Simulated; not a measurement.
## SnSe2 (P-3m1): spin-orbit coupling beyond the local functionals

Aim: the spin-orbit change of the gap of SnSe2 (P-3m1).

Main program and level: unnamed code; density functionals with and without spin-orbit coupling, plane waves, PAW.

**What was measured.**

- Gap 1.21 ± 0.04 eV: quasiparticle gap from STS band edges on large flat area; scanning tunneling spectroscopy, log dI/dV edge fit; 77.6 K; bulk crystal (n-type SnSe2 region of partially converted crystal) (“Lateral heterostructures formed by thermally converting n-type SnSe2 to p-type SnSe”, 2018, arxiv:1804.01202).

- Gap 1 eV: indirect gap from optical absorption (approximate); optical absorption; bulk crystal (quoted in “Lateral heterostructures formed by thermally converting n-type SnSe2 to p-type SnSe”, 2018, arxiv:1804.01202).

- Gap 1.207 eV: direct band-edge excitonic transition; piezoreflectance; 300 K; bulk crystal (CVT-grown single crystal) (“Temperature Dependent Excitonic Transition Energy and Enhanced Electron-Phonon Coupling in Layered Ternary SnS2-xSex Semiconductors with Fully Tunable Stoichiometry”, 2021, pmc:8069899).

## 1. Starting point

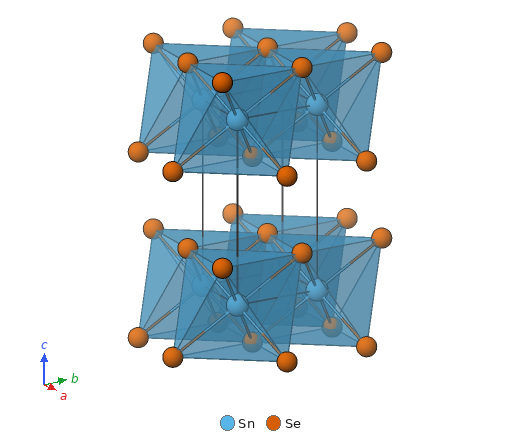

The starting structure, seen slightly off an axis (tin blue, selenium orange). Some periodic images of atoms are drawn too.

Geometry: measured cell, ions relaxed with PBE. The runs that relaxed it are not among those shown.

## 2. HSE06, 6×6×2 mesh

This step: DFT, HSE06, plane waves, PAW; PAW set soft_1.

input.yaml

```yaml
crystal:
  lattice:
    - [3.811, 0.0, 0.0]
    - [-1.9055, 3.3004228138, 0.0]
    - [0.0, 0.0, 6.136]
  atoms:
    - { symbol: Sn, position: [0.0, 0.0, 0.0] }
    - { symbol: Se, position: [0.3333333333, 0.6666666667, 0.2614399677] }
    - { symbol: Se, position: [0.6666666667, 0.3333333333, 0.7385600323] }
kpoints:
  mp_grid: { grid: [6, 6, 2] }
  band_path:
    path:
      - [0.0, 0.0, 0.0]
      - [0.5, 0.0, 0.0]
      - [0.33333333, 0.33333333, 0.0]
      - [0.0, 0.0, 0.5]
      - [0.5, 0.0, 0.5]
      - [0.33333333, 0.33333333, 0.5]
      - [0.0833333333, 0.0833333333, 0.0]
      - [0.5, 0.0, 0.35]
    npoints: 1
hamiltonian:
  xc: hse06
  pseudopotentials: { kind: paw, paw: { folder: soft_1 } }
scf:
  occupations: { method: fixed }
  n_extra_bands: 5
output:
  eigenvalues: true
```

On the command line:

```console
$ dft run input.yaml --threads 3 --pin off --max-ram 92160MiB --backend cuda --events-out ev --progress --plain --runs-dir out --devices 1 --max-vram 13GiB
```

Numbers of over 12 decimals in the logs are rounded to 6 here.

The program printed:

```text
scf.n_extra_bands = 5 over 23 filled bands (N_el = 46.0): the run solves 28 bands
GPUs: using 1 of 1 available (devices: 1).
Engine: dft, x86_64-unknown-linux-gnu
Pseudopotentials: kind: paw
Pseudopotential: Sn, paw, valence charge 14, recommended cutoff 420 eV (normal), soft_1/Sn.paw
Pseudopotential: Se, paw, valence charge 16, recommended cutoff 420 eV (normal), soft_1/Se.paw
Functional definition: HSE06
  parameter a = 0.25
  parameter omega = 0.11/bohr
  exchange = pbe_x - a*pbe_x_sr(omega) + a*exact_x_sr(omega)
  correlation = pbe_c
davidson cushion auto → on  (no smearing: the cushion is to keep the highest requested band from converging to the state above it; pin scf.eigensolver.cushion to override)
device memory: the entry about to start is reckoned to put 0.7 GiB on a device that reports 50.2 GiB free (of which the cap on the GPU budget leaves the run 13.0 GiB)
GPU FFT provider: cuFFT
GPU libraries: cuBLAS 13.8.2, cuFFT 12.4.0, cuSOLVER 12.3.4
Crystal: 3 atoms, lattice volume = 77.178 Å³
Basis set: ecut = 420 eV, 1485 PW (Γ)
Bands: 28, of which v1, the nominal top of the filled ones, is band 23 counted from 1 (22 counted from 0)
Symmetry: 12 space group operations
Space group: P-3m1 (ITA 164), of the structure as read, at distance tolerance 4.3e-5 Å
k-points: 14 of 72
Non-local potential: Sn, projectors of the file, l = 0: 2, l = 1: 2, l = 2: 2, l = 3: 1
Non-local potential: Se, projectors of the file, l = 0: 2, l = 1: 2, l = 2: 3, l = 3: 1
PAW form: soft (Blöchl's): semilocal exchange-correlation on the pseudo side does not see the compensation charge
PAW frozen core: Sn, regenerated for the run's functional, and the local potential with it (the file was generated under x = pbe(κ = 0.804, μ = 0.219515), c = pbe(β = 0.066725))
PAW frozen core: Se, regenerated for the run's functional, and the local potential with it (the file was generated under x = pbe(κ = 0.804, μ = 0.219515), c = pbe(β = 0.066725))
PAW one-centre angular grid: Sn, 590 points (default); XC on 64 Gauss nodes
PAW one-centre angular grid: Se, 590 points (default); XC on 64 Gauss nodes
Initial density: superposition of atomic densities (chi_scale 0.1, normalization cell, long waves kept (reshape's long-wave potential 0.10 eV rms))
Initial wavefunctions: pseudopotential atomic-orbital guess
GPU buffer pool allocated for 32805 grid points (all kernels)
GPU transforms: local potential and band sums: pruned to the plane-wave sphere, on 25×25×45
Functional: x = pbe(κ = 0.804, μ = 0.219515), c = pbe(β = 0.066725), warm-up for x = pbe(κ = 0.804, μ = 0.219515) + 0.25 (exact − pbe) at short range (hse, ω = 0.207870 Å⁻¹), c = pbe(β = 0.066725); HSE06 as pw.x's `hse` composes it (authors' and Libxc's form: `xc: wpbeh`)
[...]
Frozen-core exchange: fock
SCF iter   1: F=—  HF=-16970.549778 eV  |F-HF|=—  |Δ(HF+E_count)|=         —  Δρ=5.70e-5  dr2=2.28e-6  ethr=1.69e-6  ⟨swp⟩=2.2  Hψ=872  notcnv=0
preconditioner: auto → none  [insulator: Δε(μ)=1.311 eV  Ē_g=11.221 eV  n_scr=22 (ndim 8)  ℏωp=16.9 eV  f_vac=0.056]
SCF iter   2: F=—  HF=-16970.549779 eV  |F-HF|=—  |Δ(HF+E_count)|=   1.69e-6  Δρ=3.24e-5  dr2=5.59e-7  ethr=4.62e-9  ⟨swp⟩=4.1  Hψ=1514  notcnv=0
SCF iter   3: F=—  HF=-16970.549779 eV  |F-HF|=—  |Δ(HF+E_count)|=   6.23e-8  Δρ=1.04e-5  dr2=1.88e-7  ethr=8.87e-10  ⟨swp⟩=3.0  Hψ=1031  notcnv=0
SCF iter   4: F=-16970.549780 eV  HF=-16970.549780 eV  |F-HF|=2.33e-8  |Δ(HF+E_count)|=   7.95e-7  Δρ=4.82e-6  dr2=1.75e-8  ethr=1.62e-10  ⟨swp⟩=4.2  Hψ=1345  notcnv=0
SCF 3 converged in 4 iterations: F = -16970.549780 eV  dr2 = 1.75e-8
[...]
hybrid outer 2: dexx = +1.050e-6 eV, tail = 1.36e-7 eV, Δε = 1.76e-3 eV (about 1.16e-4 eV left of the loop's levels)
device memory: the entry about to start is reckoned to put 0.4 GiB on a device that reports 54.4 GiB free (of which the cap on the GPU budget leaves the run 13.0 GiB)
NSCF: frozen V_eff on 8 k-points
hybrid SCF converged: 2 outer / 10 inner (+6 warm-up), last move |dexx| = 1.05e-6 eV, tail = 1.36e-7 eV
Stability not checked: this state was not tested for a lower state beside it, because the functional holds exact exchange (a hybrid, or Hartree-Fock), whose exchange loop this test does not read (fock_operator; see scf.lower_state_search)
Free energy (F): -16970.549780 eV
Frozen-core exchange: fock
Harris-Foulkes:  -16970.549780 eV  (|F-HF|=2.33e-8)
Internal energy: -16970.549780 eV  (E = F + TS)
E sigma→0 (E₀):  -16970.549780 eV
Fermi energy:    7.388525 eV
--- Per-component energies (eV) ---
  E_band       = -993.619841
  E_kinetic    = 387.855761
  E_local      = -6539.765610  (includes V_loc(G=0)·N_el)
  E_nonlocal   = -569.058954
  E_hartree    = 3406.996978
  E_xc         = -238.119689
  E_vxc        = -209.339611  (∫ρ·V_xc dr)
  E_exx        = -172.927367  (= α·E_x^exact, valence–valence)
  E_paw        = -8519.459068  (= ΣΔE_a)
  E_vpaw       = -531.450836  (= ΣTr[D̂ρ^β])
  E_aug_tail   = -0.000475  (compensation charges beyond the density's cutoff)
  E_ewald      = -4724.188291
  E_core_change = -1.883066  (= ΣΔE_core)
  E_smearing   = -0.000000  (= −TS)
  E_closure    = 0.000000  (closes the sum)
  Σ components = -16970.549780   (vs F -16970.549780, Δ=0.00e0)
--- Band table (eV; the first three rows and the last of 14) ---
  k-point 0: bands = [... 19 lower, 6.8409, 7.0935, 7.0935, 7.2534, 9.1234, 11.3704, 13.0185, 13.0185, ... 1 higher]
  k-point 1: bands = [... 19 lower, 6.6881, 6.6881, 7.3229, 7.3229, 10.7987, 11.2528, 12.6627, 12.6627, ... 1 higher]
  k-point 2: bands = [... 19 lower, 5.7916, 5.9596, 7.3275, 7.3885, 10.3790, 11.9961, 13.0785, 13.4151, ... 1 higher]
  k-point 13: bands = [... 19 lower, 2.8700, 3.3729, 6.9847, 6.9847, 10.4904, 12.5809, 12.5809, 14.2410, ... 1 higher]
```

It took 27 s on 1 × NVIDIA H100 80GB HBM3 (shared by 6 runs) with 3 threads of AMD EPYC 7R13 (Zen 3), shared host; peak memory 1.2 GiB; 24 s of CPU time.

In the SCF lines HF is the Harris–Foulkes energy and dr2 the Hartree energy of the density residual, in eV; the loop may stop once dr2 is under the threshold and the program's other checks hold. Hψ counts applications of the Hamiltonian.

This step gave:

- gap: 1.166 eV
- valence top at: k = (0.083, 0.083, 0.000)
- conduction bottom at: k = (0.500, 0.000, 0.350)
- least direct gap: 1.870 eV
- exact-exchange fraction: 0.25

The gap is indirect, with the least direct gap 0.70 eV higher.

## 3. HSE06+SOC, 6×6×2 mesh

Spin-orbit coupling can split or shift the edges; a non-collinear run measures by how much.

This step: DFT, HSE06 with spin-orbit coupling, plane waves, PAW; PAW set soft_1.

input.yaml: that of step 2 with these lines changed.

```diff
@@ -24,7 +24,14 @@
   xc: hse06
-  pseudopotentials: { kind: paw, paw: { folder: soft_1 } }
+  pseudopotentials: { kind: paw_fr, paw: { folder: soft_1 } }
 scf:
-  occupations: { method: fixed }
-  n_extra_bands: 5
+  occupations: { method: fermi_dirac, width: 0.02 }
+  n_extra_bands: 10
+magnetization:
+  noncollinear: true
+  spin_orbit: true
 output:
   eigenvalues: true
+  write_density: true
+  write_potential: true
+  elf: true
+  volumetric_format: npy
```

The program printed:

```text
[...]
GPUs: using 1 of 1 available (devices: 1).
[...]
non-collinear run that drives no moment, with spin-orbit: no starting moment large enough to seed its density (crystal.atoms[].spin), no starting occupations that ask for one, no magnetisation constraint and no magnetic field, so the semilocal B_xc is pinned to zero
[...]
GPU FFT provider: cuFFT
GPU libraries: cuBLAS 13.8.2, cuFFT 12.4.0, cuSOLVER 12.3.4
Crystal: 3 atoms, lattice volume = 77.178 Å³
Basis set: ecut = 420 eV, 1485 PW (Γ)
Bands: 56, of which v1, the nominal top of the filled ones, is band 46 counted from 1 (45 counted from 0)
Symmetry: 12 space group operations + 12 with time reversal
[...]
k-points: 14 of 72
Projection manifold: j_resolved (fully-relativistic pseudo-atomic orbitals)
[...]
GPU buffer pool allocated for 32805 grid points (all kernels)
[...]
SCF iter   1: F=—  HF=-16966.280855 eV  |F-HF|=—  |Δ(HF+E_count)|=         —  Δρ=3.25e-2  dr2=1.68e0  dr2_m=0.00e0 (ungated)  ethr=1.00e-1  |M|=0.00e0 ∫|m|=0.00e0 μB  |m|>n=0.0e0 m-floor=0.0e0 τ_xc=0.0e0  β_m=0.30  ⟨swp⟩=5.6  Hψ=2604  notcnv=0
[...]
SCF iter   4: F=—  HF=-16965.902744 eV  |F-HF|=—  |Δ(HF+E_count)|=   8.58e-3  Δρ=9.24e-4  dr2=6.00e-4  dr2_m=0.00e0 (ungated)  ethr=8.52e-7  |M|=0.00e0 ∫|m|=0.00e0 μB  |m|>n=0.0e0 m-floor=0.0e0 τ_xc=0.0e0  β_m=0.50  ⟨swp⟩=5.4  Hψ=4728  notcnv=0  defer=2
eigensolver tolerance schedule calibrated: the retry pair's looser diagonalisation under-reported the residual by θ = 0.35 (0.15/decade); ethr = c·dr2/N_el runs at the constant in force after the calibration composes with the one it found (an armed cap, an earlier calibration), c = 4.3e-2
SCF iter   5: F=—  HF=-16965.902108 eV  |F-HF|=—  |Δ(HF+E_count)|=   6.36e-4  Δρ=5.41e-4  dr2=1.10e-4  dr2_m=0.00e0 (ungated)  ethr=5.56e-7  |M|=0.00e0 ∫|m|=0.00e0 μB  |m|>n=0.0e0 m-floor=0.0e0 τ_xc=0.0e0  β_m=0.75  ⟨swp⟩=3.5  Hψ=2106  notcnv=0
SCF iter   6: F=-16965.902073 eV  HF=-16965.902094 eV  |F-HF|=2.13e-5  |Δ(HF+E_count)|=   1.35e-5  Δρ=1.33e-4  dr2=1.76e-5  dr2_m=0.00e0 (ungated)  ethr=1.02e-7  |M|=0.00e0 ∫|m|=0.00e0 μB  |m|>n=0.0e0 m-floor=0.0e0 τ_xc=0.0e0  ⟨swp⟩=4.0  Hψ=2167  notcnv=0
SCF 1 stopped early in 6 iterations: F = -16965.902073 eV  dr2 = 1.76e-5
[...]
GPU FFT provider: cuFFT
GPU libraries: cuBLAS 13.8.2, cuFFT 12.4.0, cuSOLVER 12.3.4
Projection manifold: j_resolved (fully-relativistic pseudo-atomic orbitals)
[...]
GPU buffer pool allocated for 32805 grid points (all kernels)
[...]
Frozen-core exchange: fock
SCF iter   1: F=—  HF=-16966.919607 eV  |F-HF|=—  |Δ(HF+E_count)|=         —  Δρ=5.16e-3  dr2=2.37e-2  dr2_m=0.00e0 (ungated)  ethr=3.83e-7  |M|=0.00e0 ∫|m|=0.00e0 μB  |m|>n=0.0e0 m-floor=0.0e0 τ_xc=0.0e0  β_m=0.30  ⟨swp⟩=7.4  Hψ=3996  notcnv=0
[...]
SCF iter   7: F=-16966.918564 eV  HF=-16966.918565 eV  |F-HF|=8.66e-7  |Δ(HF+E_count)|=   5.72e-6  Δρ=2.51e-5  dr2=2.84e-6  dr2_m=0.00e0 (ungated)  ethr=8.12e-9  |M|=0.00e0 ∫|m|=0.00e0 μB  |m|>n=0.0e0 m-floor=0.0e0 τ_xc=0.0e0  ⟨swp⟩=4.0  Hψ=1950  notcnv=0
SCF 2 stopped early in 7 iterations: F = -16966.918564 eV  dr2 = 2.84e-6
[...]
hybrid outer 1: dexx = +1.386e-2 eV, tail = 1.56e-4 eV
GPU FFT provider: cuFFT
GPU libraries: cuBLAS 13.8.2, cuFFT 12.4.0, cuSOLVER 12.3.4
Projection manifold: j_resolved (fully-relativistic pseudo-atomic orbitals)
GPU buffer pool allocated for 32805 grid points (all kernels)
[...]
Frozen-core exchange: fock
SCF iter   1: F=—  HF=-16966.918629 eV  |F-HF|=—  |Δ(HF+E_count)|=         —  Δρ=5.41e-5  dr2=2.09e-6  dr2_m=0.00e0 (ungated)  ethr=1.69e-6  |M|=0.00e0 ∫|m|=0.00e0 μB  |m|>n=0.0e0 m-floor=0.0e0 τ_xc=0.0e0  β_m=0.30  ⟨swp⟩=2.6  Hψ=1590  notcnv=0
[...]
SCF iter   4: F=-16966.918632 eV  HF=-16966.918632 eV  |F-HF|=4.35e-8  |Δ(HF+E_count)|=   8.10e-7  Δρ=6.37e-6  dr2=4.71e-8  dr2_m=0.00e0 (ungated)  ethr=3.59e-11  |M|=0.00e0 ∫|m|=0.00e0 μB  |m|>n=0.0e0 m-floor=0.0e0 τ_xc=0.0e0  ⟨swp⟩=4.5  Hψ=3060  notcnv=0
SCF 3 converged in 4 iterations: F = -16966.918632 eV  dr2 = 4.71e-8
[...]
NSCF: frozen V_eff on 8 k-points
[...]
Magnetization: |M| = 0.0000 μB,  M = (+0.0000, +0.0000, +0.0000) μB
Absolute magnetization: 0.0000 μB (∫|m|)
  site 0: m = (+0.0000, +0.0000, +0.0000) μB, |m| = 0.0000 μB  (R = 1.12 Å)
  site 1: m = (+0.0000, +0.0000, +0.0000) μB, |m| = 0.0000 μB  (R = 1.12 Å)
  site 2: m = (+0.0000, +0.0000, +0.0000) μB, |m| = 0.0000 μB  (R = 1.12 Å)
Free energy (F): -16966.918633 eV
Frozen-core exchange: fock
[...]
Internal energy: -16966.918633 eV  (E = F + TS)
E sigma→0 (E₀):  -16966.918633 eV
Fermi energy:    8.108696 eV
[...]
--- Band table (eV; the first three rows and the last of 14) ---
  k-point 0: bands = [... 42 lower, 7.2476, 7.2476, 7.3493, 7.3493, 9.1332, 9.1332, 11.3249, 11.3249, ... 6 higher]
  k-point 1: bands = [... 42 lower, 7.1522, 7.1522, 7.4800, 7.4800, 10.8082, 10.8082, 11.2004, 11.2004, ... 6 higher]
  k-point 2: bands = [... 42 lower, 7.2338, 7.2338, 7.4911, 7.4911, 10.3815, 10.3815, 11.9505, 11.9505, ... 6 higher]
  k-point 13: bands = [... 42 lower, 6.9272, 6.9272, 7.0364, 7.0364, 10.4918, 10.4918, 12.4774, 12.4774, ... 6 higher]
```

It took 74 s on 1 × NVIDIA H100 80GB HBM3 (shared by 6 runs) with 3 threads; peak memory 1.9 GiB; 2.2 min of CPU time.

This step gave:

```yaml
gap: 1.140 eV
valence_top_at: k = (0.083, 0.083, 0.000)
conduction_bottom_at: k = (0.500, 0.000, 0.350)
least_direct_gap: 1.784 eV
exact_exchange_fraction: 0.25
```

The gap stands −0.03 eV against HSE06.

## 4. Together

Times are wall times on 1 × NVIDIA H100 80GB HBM3 (shared by 6 runs) with 3 threads of AMD EPYC 7R13 (Zen 3), shared host, good to a factor of about two.

| level | gap (eV) | with coupling (eV) | change (eV) | time | with coupling |
| --- | --- | --- | --- | --- | --- |
| HSE06 | 1.17 | 1.14 | −0.03 | 27 s | 74 s |

## 5. Summary of results

- HSE06: 1.17 eV
- HSE06+SOC: 1.14 eV

Spin-orbit coupling changes the gap by −0.03 eV and the least direct gap by −0.09 eV. Against experiment, by HSE06+SOC: the gap of 1.14 eV lies −0.07 eV from the measured 1.21 ± 0.04 eV (electronic, 77.6 K, 2018); the gap of 1.14 eV lies +0.14 eV from the measured 1 eV (indirect, quoted 2018); the gap of 1.14 eV lies −0.07 eV from the measured 1.207 eV (exciton, 300 K, 2021). An exciton line or allowed optical edge lies below the quasiparticle gap by the binding energy; a forbidden edge can push the onset above it. The lattice is static and excitons are left out.

[Paths, hosts, dates, memory and timing lines, banners, echoed tables and standing remarks are left out of the program output.]

[Logs are printed without paths, hosts, clocks, repeated set-up lines and the standing remarks that a program may print on its own settings, such as how far it seeks lower states.]

[Runs of the session that timed out or met a known fault of the program may be left out.]

[Cells called generated may have been cut or substituted from an entry of the Crystallography Open Database or the Materials Project.]

[Hosts, paths, dates, database ids (printed as entryN), source tags and the programs' standing remarks are cut or masked in the printed files.]
